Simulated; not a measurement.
# The (111) face of fcc Al (6-atom slab): surface electronic structure, part 2 of 2

How far below the vacuum do the levels of the (111) face of fcc Al (6-atom slab) lie, and where along the normal do they sit?

What experiments report for this system:
- Work function, clean Al(111): 4.24 eV (quoted literature experimental value). Quoted in “Microstructure, Corrosion and Mechanical Properties of TiC Particles/Al-5Mg Composite Fillers for Tungsten Arc Welding of 5083 Aluminum Alloy”, 2019, pmc:6766326.

DFT, PBEsol, plane-wave PAW, scalar-relativistic; PAW set soft_1.

So far, work function, upper face (eV): step 2 (relaxation) 4.21.

**3. Layer-resolved bands, DOS and potential (continued)**

Peaks of A(k,E) at the labelled points: for each region the eleven nearest the zero at most, each over 6 % of that point's highest, and the highest may be left out; weight and spread sum the levels within three half widths or 0.3 eV, so near peaks share levels. Peaks of the spectral function, the first 40 of 72 rows:

| point | weight on | E (eV) | A (1/eV) | weight near the peak | rms spread of levels (eV) |
| --- | --- | --- | --- | --- | --- |
| K | total | -3.18 | 18.95 | 3 | 0.006 |
| K | total | -2.76 | 13.87 | 3 | 0.058 |
| K | total | -2.64 | 8.534 | 3 | 0.058 |
| K | total | -2.04 | 7.147 | 3 | 0.1 |
| K | total | -1.84 | 13.21 | 3 | 0.1 |
| K | total | -1.38 | 6.659 | 1 | 0 |
| K | total | -0.68 | 12.72 | 2 | 0 |
| K | total | 0.8 | 12.9 | 3 | 0.136 |
| K | total | 1.08 | 6.702 | 3 | 0.136 |
| K | top | -3.18 | 4.095 | 0.637 | 0.006 |
| K | top | -2.76 | 5.723 | 1.23 | 0.057 |
| K | top | -2.64 | 3.372 | 1.23 | 0.057 |
| K | top | -2.04 | 2.804 | 0.991 | 0.104 |
| K | top | -1.84 | 3.919 | 0.991 | 0.104 |
| K | top | -1.38 | 1.946 | 0.29 | 0 |
| K | top | -0.68 | 4.813 | 0.758 | 0 |
| K | top | 0.8 | 4.781 | 1.065 | 0.133 |
| K | top | 1.08 | 2.182 | 1.065 | 0.133 |
| K | middle | -3.18 | 10.75 | 1.724 | 0.007 |
| K | middle | -2.76 | 2.419 | 0.538 | 0.06 |
| K | middle | -2.64 | 1.785 | 0.538 | 0.06 |
| K | middle | -2.04 | 1.54 | 1.017 | 0.082 |
| K | middle | -1.84 | 5.375 | 1.017 | 0.082 |
| K | middle | -1.38 | 2.764 | 0.419 | 0 |
| K | middle | -0.68 | 3.084 | 0.483 | 0 |
| K | middle | 0.8 | 3.338 | 0.868 | 0.142 |
| K | middle | 1.08 | 2.335 | 0.868 | 0.142 |
| Γ | total | -7.08 | 6.229 | 1 | 0 |
| Γ | total | -5.36 | 6.17 | 1 | 0 |
| Γ | total | -3.66 | 6.242 | 1 | 0 |
| Γ | total | -1.52 | 6.254 | 1 | 0 |
| Γ | total | 0.58 | 6.377 | 1 | 0 |
| Γ | top | -7.08 | 2.307 | 0.37 | 0 |
| Γ | top | -5.36 | 2.164 | 0.351 | 0 |
| Γ | top | -3.66 | 2.231 | 0.357 | 0 |
| Γ | top | -1.52 | 2.33 | 0.373 | 0 |
| Γ | top | 0.58 | 2.346 | 0.368 | 0 |
| Γ | middle | -7.08 | 1.613 | 0.259 | 0 |
| Γ | middle | -5.36 | 1.841 | 0.298 | 0 |
| Γ | middle | -3.66 | 1.775 | 0.284 | 0 |

The DOS has structure finer than the step of the table below, so its rows give means over 1 eV, whole bins alone (the curve runs from -12.8 to 2.02 eV). Peaks (eV: height): total -5.0: 2.44, -3.1: 2.77, -1.4: 2.65, -0.6: 3.60, -0.1: 2.94, 1.0: 3.16, 1.7: 3.17; Al 3p -5.0: 1.59, -3.1: 2.05, -2.0: 1.86, -1.4: 1.79, -0.6: 2.32, -0.1: 1.97, 1.7: 2.11; Al 3s -5.1: 0.854, -4.4: 0.780, -3.9: 0.730, -1.1: 0.832, -0.6: 1.12, -0.1: 0.826, 1.0: 0.954.

DOS against E, zero at the Fermi level; means over each step; values in states/eV/cell:

| E (eV) | total | Al 3p | Al 3s |
| --- | --- | --- | --- |
| -12 | 0 | 0 | 0 |
| -11 | 0.146 | 0.0417 | 0.105 |
| -10 | 0.619 | 0.312 | 0.306 |
| -9 | 0.918 | 0.560 | 0.357 |
| -8 | 1.23 | 0.795 | 0.430 |
| -7 | 1.42 | 0.933 | 0.483 |
| -6 | 1.58 | 1.05 | 0.519 |
| -5 | 1.77 | 1.13 | 0.621 |
| -4 | 2.04 | 1.38 | 0.646 |
| -3 | 2.35 | 1.72 | 0.594 |
| -2 | 2.12 | 1.56 | 0.510 |
| -1 | 2.44 | 1.59 | 0.774 |
| 0 | 2.57 | 1.74 | 0.713 |
| 1 | 2.83 | 1.80 | 0.840 |

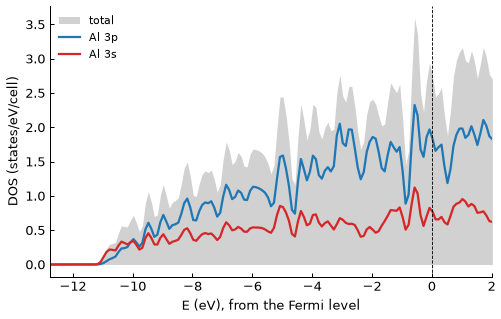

DOS, plotted against E.

Sums over each group's atoms; a table of it gives point samples, which can step over narrow peaks. The DOS of the group by E, zero at the Fermi level; 7 of 10 lines; values in states/eV:

| E (eV) | other layers: Al 3p | layer 2: Al 3p | layer 3: Al 3p | middle: Al 3p | layer 1: Al 3p | other layers: Al 3s | layer 1: Al 3s |
| --- | --- | --- | --- | --- | --- | --- | --- |
| -12 | 0 | 0 | 0 | 0 | 0 | 0 | 0 |
| -10 | 0.0864 | 0.0532 | 0.0757 | 0.0757 | 0.0333 | 0.102 | 0.0297 |
| -8 | 0.241 | 0.159 | 0.129 | 0.129 | 0.0815 | 0.131 | 0.0793 |
| -6 | 0.356 | 0.194 | 0.186 | 0.186 | 0.162 | 0.192 | 0.107 |
| -4 | 0.494 | 0.243 | 0.235 | 0.235 | 0.251 | 0.230 | 0.125 |
| -2 | 0.603 | 0.273 | 0.295 | 0.295 | 0.330 | 0.166 | 0.0879 |
| 0 | 0.629 | 0.296 | 0.274 | 0.274 | 0.334 | 0.247 | 0.126 |

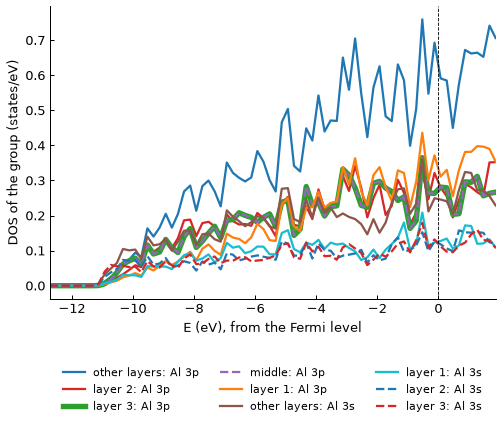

DOS of the group, plotted against E.

This run's widths, added to any smearing of the DOS itself: Gaussian 0.2 eV, Lorentzian 0.1 eV plus 0.03 an eV of depth. Table of intensity by binding energy, zero at the Fermi level; values in % of the maximum within 13 eV:

| binding energy (eV) | 21.2 eV | 60 eV | 1486.7 eV | 5414.7 eV | 9251.7 eV |
| --- | --- | --- | --- | --- | --- |
| 0 | 46.8 | 47.7 | 45.0 | 44.2 | 44.0 |
| 2 | 71.7 | 76.2 | 63.0 | 59.0 | 58.2 |
| 4 | 71.7 | 71.2 | 71.3 | 71.0 | 71.0 |
| 6 | 56.1 | 54.5 | 56.8 | 57.1 | 57.1 |
| 8 | 42.3 | 39.8 | 44.2 | 44.9 | 45.1 |
| 10 | 24.0 | 20.1 | 28.5 | 30.5 | 30.9 |
| 12 | - | 1.24 | 1.70 | 1.81 | 1.83 |

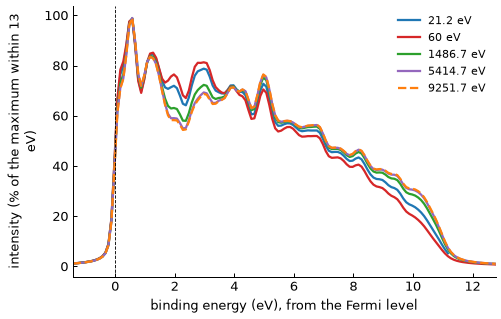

Intensity against binding energy.

Maxima picked by a test of local sharpness, so broad peaks and shoulders can be missing; peaks within 0.45 eV of a curve's cut are left out. Valence peaks, by row, the first 40 of 43 rows:

| photon energy (eV) | binding energy (eV) | height (% of the maximum within 13 eV) | main shell | its share (%) |
| --- | --- | --- | --- | --- |
| 21.2 | 8.15 | 43.4 | Al 3s | 58.7 |
| 21.2 | 5.8 | 57.04 | Al 3s | 55.68 |
| 21.2 | 5 | 72.98 | Al 3s | 57.61 |
| 21.2 | 3.95 | 72.4 | Al 3s | 53.72 |
| 21.2 | 3 | 78.87 | Al 3p | 53.26 |
| 21.2 | 2 | 71.95 | Al 3p | 56.88 |
| 21.2 | 1.25 | 84.68 | Al 3s | 53.54 |
| 21.2 | 0.55 | 100 | Al 3s | 54.38 |
| 60 | 8.15 | 40.58 | Al 3p | 55.86 |
| 60 | 5.85 | 55.61 | Al 3p | 59.12 |
| 60 | 5 | 70.67 | Al 3p | 57.72 |
| 60 | 3.9 | 71.92 | Al 3p | 61.9 |
| 60 | 3 | 81.4 | Al 3p | 68.34 |
| 60 | 2.8 | 81.17 | Al 3p | 69.68 |
| 60 | 2 | 76.45 | Al 3p | 71.55 |
| 60 | 1.25 | 85.3 | Al 3p | 62.24 |
| 60 | 0.55 | 100 | Al 3p | 61.74 |
| 1487 | 8.2 | 45.6 | Al 3s | 83.94 |
| 1487 | 6.75 | 55.76 | Al 3s | 82.97 |
| 1487 | 6.5 | 55.53 | Al 3s | 82.71 |
| 1487 | 5.8 | 57.75 | Al 3s | 82.14 |
| 1487 | 5 | 75.48 | Al 3s | 83.33 |
| 1487 | 4.3 | 70.3 | Al 3s | 82.05 |
| 1487 | 3.95 | 71.88 | Al 3s | 81.06 |
| 1487 | 3 | 72.43 | Al 3s | 76.43 |
| 1487 | 1.2 | 83.89 | Al 3s | 81.2 |
| 1487 | 0.55 | 100 | Al 3s | 81.55 |
| 5415 | 8.2 | 46.5 | Al 3s | 94.73 |
| 5415 | 6.75 | 56.35 | Al 3s | 94.36 |
| 5415 | 5 | 76.54 | Al 3s | 94.51 |
| 5415 | 4.3 | 70.6 | Al 3s | 94.03 |
| 5415 | 3.95 | 71.58 | Al 3s | 93.65 |
| 5415 | 3 | 69.43 | Al 3s | 91.79 |
| 5415 | 1.2 | 83.6 | Al 3s | 93.71 |
| 5415 | 0.55 | 100 | Al 3s | 93.84 |
| 9252 | 8.2 | 46.67 | Al 3s | 96.79 |
| 9252 | 6.75 | 56.47 | Al 3s | 96.56 |
| 9252 | 5 | 76.74 | Al 3s | 96.65 |
| 9252 | 4.3 | 70.66 | Al 3s | 96.35 |
| 9252 | 3.95 | 71.52 | Al 3s | 96.11 |

The planar mean, electrostatic potential oscillates, so the rows of the table below give means over windows of 1.21 Å about each position, cut where the curve ends. Its maxima inside the range that stand out by 2 % of the span (Å: eV): 7.0: -5.48, 8.3: -0.468, 9.4: -5.53, 10.6: -0.689, 11.7: -5.51, 12.8: -0.396, 14.0: -5.51, 15.1: -0.689, 16.3: -5.53, 17.4: -0.468, 18.7: -5.48. Its minima: 6.7: -6.11, 7.4: -6.15, 9.0: -6.14, 9.7: -6.16, 11.3: -6.15, 12.0: -6.15, 13.7: -6.15, 14.4: -6.15, 16.0: -6.16, 16.7: -6.14, 18.3: -6.15, 19.0: -6.11.

From the Fermi level. Table of planar mean, electrostatic potential by z; means over each step:

| z (Å) | planar mean, electrostatic potential (eV) |
| --- | --- |
| 0.60 | 4.14 |
| 1.81 | 4.14 |
| 3.02 | 4.13 |
| 4.23 | 4.08 |
| 5.45 | 2.80 |
| 6.65 | -4.57 |
| 7.87 | -3.17 |
| 9.07 | -5.12 |
| 10.29 | -3.06 |
| 11.50 | -5.56 |
| 12.71 | -2.53 |
| 13.91 | -5.70 |
| 15.12 | -2.75 |
| 16.34 | -5.77 |
| 17.54 | -2.50 |
| 18.75 | -5.58 |
| 19.96 | 1.53 |
| 21.18 | 4.01 |
| 22.39 | 4.13 |
| 23.59 | 4.14 |
| 24.80 | 4.14 |

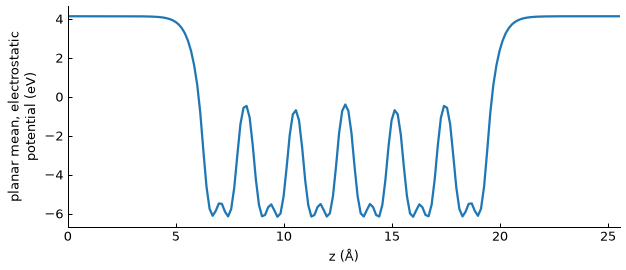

Planar mean, electrostatic potential against z.

The intensity has structure finer than the step of the table below, so its rows give means over 1 eV, whole bins alone (the curve runs from -12.8 to 1.43 eV). Peaks (eV: height): Al K-beta -2.9: 100.0; Al K-beta, E along x -2.9: 101, -0.5: 88.9; Al K-beta, E along y -2.9: 101, -0.5: 88.9; Al K-beta, E along z -1.2: 111; Al L2,3 -5.0: 71.9, -1.2: 77.5, -0.6: 98.4.

Shapes are the site's partial DOS without matrix elements, which overweights lines from ligand s bands. Table of intensity by emission energy less the core level's binding energy, zero at the Fermi level; means over each step; values in % of the unpolarised maximum:

| emission energy less the core level's binding energy (eV) | Al K-beta | Al K-beta, E along x | Al K-beta, E along y | Al K-beta, E along z | Al L2,3 |
| --- | --- | --- | --- | --- | --- |
| -12 | 2.45 | 2.50 | 2.50 | 2.33 | 1.34 |
| -11 | 6.81 | 6.91 | 6.91 | 6.61 | 11.4 |
| -10 | 19.3 | 19.8 | 19.8 | 18.3 | 28.2 |
| -9 | 33.1 | 34.0 | 34.0 | 31.4 | 34.5 |
| -8 | 45.1 | 46.3 | 46.3 | 42.5 | 40.9 |
| -7 | 54.5 | 56.6 | 56.6 | 50.3 | 46.7 |
| -6 | 62.0 | 65.8 | 65.8 | 54.4 | 50.8 |
| -5 | 69.9 | 75.5 | 75.5 | 58.6 | 61.1 |
| -4 | 80.3 | 86.4 | 86.4 | 68.0 | 62.2 |
| -3 | 95.6 | 96.5 | 96.5 | 93.7 | 58.2 |
| -2 | 94.1 | 93.8 | 93.8 | 94.5 | 51.8 |
| -1 | 90.0 | 82.0 | 82.0 | 106 | 75.6 |
| 0 | 54.6 | 50.6 | 50.6 | 59.5 | 38.9 |

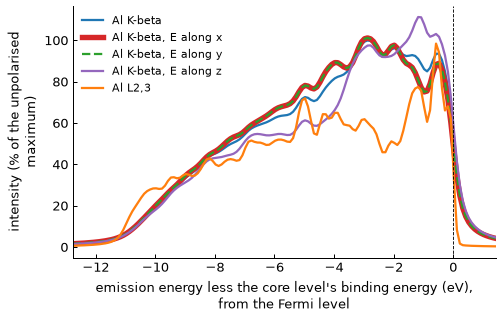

Intensity against emission energy less the core level's binding energy.

Shapes are the site's partial DOS without matrix elements, which overweights lines from ligand s bands. Emission peaks, by row:

| line | energy (eV) | height (%) |
| --- | --- | --- |
| Al K-beta | -4.95 | 72.62 |
| Al K-beta | -2.85 | 100 |
| Al K-beta | -1.95 | 96.28 |
| Al K-beta | -1.35 | 92.88 |
| Al K-beta | -0.5 | 94 |
| Al K-beta, E along x | -4.95 | 78.26 |
| Al K-beta, E along x | -3.95 | 89.37 |
| Al K-beta, E along x | -2.9 | 101.2 |
| Al K-beta, E along x | -2 | 97.77 |
| Al K-beta, E along x | -0.5 | 89.27 |
| Al K-beta, E along y | -4.95 | 78.26 |
| Al K-beta, E along y | -3.95 | 89.37 |
| Al K-beta, E along y | -2.9 | 101.2 |
| Al K-beta, E along y | -2 | 97.77 |
| Al K-beta, E along y | -0.5 | 89.27 |
| Al K-beta, E along z | -6.6 | 54.73 |
| Al K-beta, E along z | -5.8 | 54.75 |
| Al K-beta, E along z | -4.95 | 61.34 |
| Al K-beta, E along z | -2.8 | 97.71 |
| Al K-beta, E along z | -1.15 | 111.7 |
| Al K-beta, E along z | -0.6 | 103.1 |
| Al L2,3 | -5.8 | 52.05 |
| Al L2,3 | -5 | 72.36 |
| Al L2,3 | -4.35 | 64.93 |
| Al L2,3 | -3.9 | 65.44 |
| Al L2,3 | -3 | 62.13 |
| Al L2,3 | -1.15 | 77.57 |
| Al L2,3 | -0.55 | 100 |
| Al L2,3 | -0.15 | 69.04 |

Broadened DOS, unweighted empty DOS against E, zero at the Fermi level; read off at these points:

| E (eV) | broadened DOS, unweighted empty DOS (states/eV/cell) |
| --- | --- |
| -0.925 | 2.2e-5 |
| -0.625 | 0.00481 |
| -0.425 | 0.0628 |
| -0.125 | 0.717 |
| -0.025 | 1.15 |
| 0.175 | 1.94 |
| 0.375 | 2.26 |
| 0.675 | 2.55 |
| 0.975 | 2.95 |
| 1.175 | 3.00 |
| 1.475 | 2.95 |

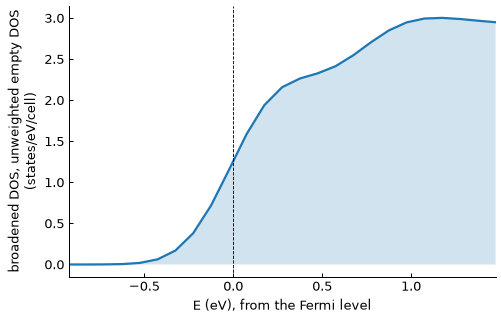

Broadened DOS, unweighted empty DOS, plotted against E.

Recipe: projected DOS times atomic cross section and asymmetry factor (unpolarised light, 60° from the beam), occupied states only, Fermi edge at 20 K, a Lorentzian width of 0.1 eV growing by 0.03 eV per eV of binding energy, and a resolution of 0.2 eV. Each atom is damped by exp[−depth/(λ cos θ)], θ = 0° from the normal, λ from the universal curve. Curves are cut 10 eV under the photon energy, above any shell that the free atom's threshold puts out of reach, or at the lower edge of the window: 11.2 eV at 21.2 eV, 12.8 eV at 60 eV, 12.8 eV at 1486.7 eV, 12.8 eV at 5414.7 eV and 12.8 eV at 9251.7 eV. Matrix elements of the solid and inelastic losses aren't modelled, nor non-dipole terms, which matter above 3 keV.

How the area divides among the shells (%):

| shell | 21.2 eV | 60 eV | 1486.7 eV | 5414.7 eV | 9251.7 eV |
| --- | --- | --- | --- | --- | --- |
| Al 3s | 54.6 | 39.1 | 81.6 | 93.9 | 96.2 |
| Al 3p | 45.4 | 60.9 | 18.4 | 6.1 | 3.8 |

Regions along c: top from 15.2 to 22.6 Å, middle from 10.5 to 15.2 Å.

States with weight above 0.08 nearest the zero at K of the zone, within the window kept, -8.0 to 2.1 eV (levels that the program groups as degenerate share a row):

| E (eV) | weight, total | weight, top | weight, middle |
| --- | --- | --- | --- |
| -3.19 | 1.00 | 0.17 | 0.67 |
| -3.18 | 2.00 | 0.47 | 1.06 |
| -2.76 | 2.00 | 0.84 | 0.33 |
| -2.63 | 1.00 | 0.39 | 0.21 |
| -2.05 | 1.00 | 0.41 | 0.19 |
| -1.84 | 2.00 | 0.59 | 0.83 |
| -1.38 | 1.00 | 0.29 | 0.42 |
| -0.68 | 2.00 | 0.76 | 0.48 |
| 0.80 | 2.00 | 0.74 | 0.51 |
| 1.09 | 1.00 | 0.32 | 0.35 |

States with weight above 0.08 nearest the zero at Γ of the zone, within the window kept, -8.0 to 2.1 eV (levels that the program groups as degenerate share a row):

| E (eV) | weight, total | weight, top | weight, middle |
| --- | --- | --- | --- |
| -7.07 | 1.00 | 0.37 | 0.26 |
| -5.35 | 1.00 | 0.35 | 0.30 |
| -3.65 | 1.00 | 0.36 | 0.28 |
| -1.53 | 1.00 | 0.37 | 0.25 |
| 0.58 | 1.00 | 0.37 | 0.26 |

States with weight above 0.08 nearest the zero at M of the zone, within the window kept, -8.0 to 2.1 eV (levels that the program groups as degenerate share a row):

| E (eV) | weight, total | weight, top | weight, middle |
| --- | --- | --- | --- |
| -3.83 | 1.00 | 0.37 | 0.26 |
| -3.71 | 1.00 | 0.30 | 0.40 |
| -2.99 | 1.00 | 0.32 | 0.36 |
| -2.48 | 1.00 | 0.35 | 0.30 |
| -1.33 | 1.00 | 0.38 | 0.23 |
| -1.05 | 1.00 | 0.35 | 0.31 |
| 0.45 | 1.00 | 0.33 | 0.34 |
| 0.50 | 1.00 | 0.38 | 0.24 |
| 1.98 | 1.00 | 0.36 | 0.27 |
| 1.98 | 1.00 | 0.36 | 0.29 |

The largest force component on a free atom is 0.053 eV/Å, a little over the usual target of 0.03 eV/Å. The work function differs by 0.07 eV from that of the relaxation's coarser mesh, a measure of the mesh error. At the Fermi level the DOS is 2.81 states/eV a cell, and on the broadened curves Al 3p holds 67 % of the total there.

**4. Outcome**

```yaml
work_function: 4.14 eV
```

In words: The Fermi level of the (111) face of fcc Al (6-atom slab) lies 4.14 eV below the vacuum. No level with weight over 0.3 between −3.0 and 2.3 eV at the labelled points has over 36 % of its weight in the top region and under 6 % in the middle, the test used here for a surface state; levels near these limits can still be surface states of a thicker slab. At 21.2 eV the valence spectrum has its highest listed peaks within 10.8 eV at 0.6 eV (Al 3s), 1.2 eV (Al 3s), 3.0 eV (Al 3p), 4.0 eV (Al 3s) and 5.0 eV (Al 3s). At 1486.7 eV the valence spectrum has its highest listed peaks within 12.4 eV at 0.6 eV (Al 3s), 1.2 eV (Al 3s), 3.0 eV (Al 3s), 4.0 eV (Al 3s) and 5.0 eV (Al 3s). The shell named is the one with most of the intensity, cross sections included, not always the one with most states there. In the main run, from 1486.7 eV towards hard X-rays the Al 3s share grows by 15 points, as its cross section falls more slowly with photon energy than those of the shells it gains on. Against experiment, the work function is 4.14 eV here and 4.24 eV measured (quoted in “Microstructure, Corrosion and Mechanical Properties of TiC Particles/Al-5Mg Composite Fillers for Tungsten Arc Welding of 5083 Aluminum Alloy”, 2019, pmc:6766326), 0.10 eV lower in the calculation. Small or evenly spaced maxima in the DOS and spectra can be ripples of the k-mesh or the slab's few quantum-well levels. The slab's own atoms span 11.6 Å, so bulk bands appear as a few quantum-well levels, and states of the two faces can mix.

Run times and hardware (PBEsol, Al, 6 atoms, cutoff 420 eV), all on 4 threads of Arm Neoverse V2, shared host:

| run | k-mesh | wall time |
| --- | --- | --- |
| relaxation of atoms | 12×12×1 | 3 s |
| SCF, states at listed k-points and DOS | 18×18×1 | 3.7 s |

[Logs are printed without paths, hosts, clocks, repeated set-up lines and the standing remarks that a program may print on its own settings, such as how far it seeks lower states.]

[Hosts, paths, dates, database ids (printed as entryN), source tags and the programs' standing remarks are cut or masked in the printed files.]

[Maps of the electrostatic potential energy from the program leave out the sawtooth potential of an applied field or a dipole correction, so their vacuum need not be flat; work functions include it.]
